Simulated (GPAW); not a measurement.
# Momentum dependence of losses in NaH

NaH in the cubic space group Fm3̄m, a = 4.880 Å. GPAW computed the loss function with LDA in the random-phase approximation, with local fields, on 14 × 14 × 14 k-points and with Lorentzian lines of 0.20 eV full width. Each curve belongs to one momentum that the fast electron hands over, and is widened by a Gaussian of 0.8 eV, much as a spectrometer would do.

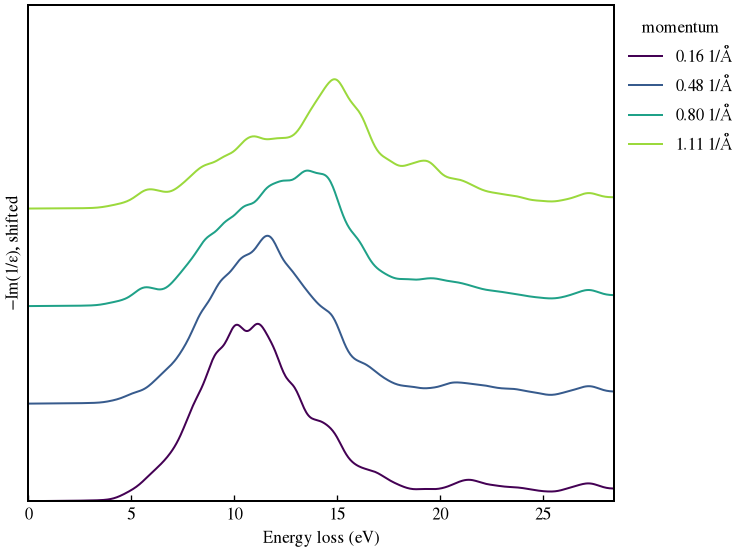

| momentum (1/Å) | highest point (eV) | its height |
| --- | --- | --- |
| 0.16 | 11.2 | 1.47 |
| 0.48 | 11.6 | 1.39 |
| 0.80 | 13.6 | 1.12 |
| 1.11 | 14.9 | 1.07 |

The highest point moves up with momentum, from 11.2 to 14.9 eV. Such a step can come from weight that passes from one maximum to another, rather than from one excitation that shifts. The momentum points along a body diagonal of the cube.

Small ripples in the curves can come from the mesh. LDA's too small a gap and the missing excitons shift and reshape the losses near the onset.

Measured cost of this study's runs, whether or not they are used above (GPAW, LDA, NaH, 2 atoms, cutoff 500 eV), all on 1 thread of Arm Neoverse V1, shared host:

| run | k-mesh | local-field cutoff | wall time |
| --- | --- | --- | --- |
| SCF | 8×8×8 | – | 4.2 s |
| states at fixed density | 14×14×14 | – | 32 s |
| loss spectrum | 14×14×14 | 30 eV | 29 s |

Each time is that of one step. Some steps read the files of earlier runs, which need not all be listed here.
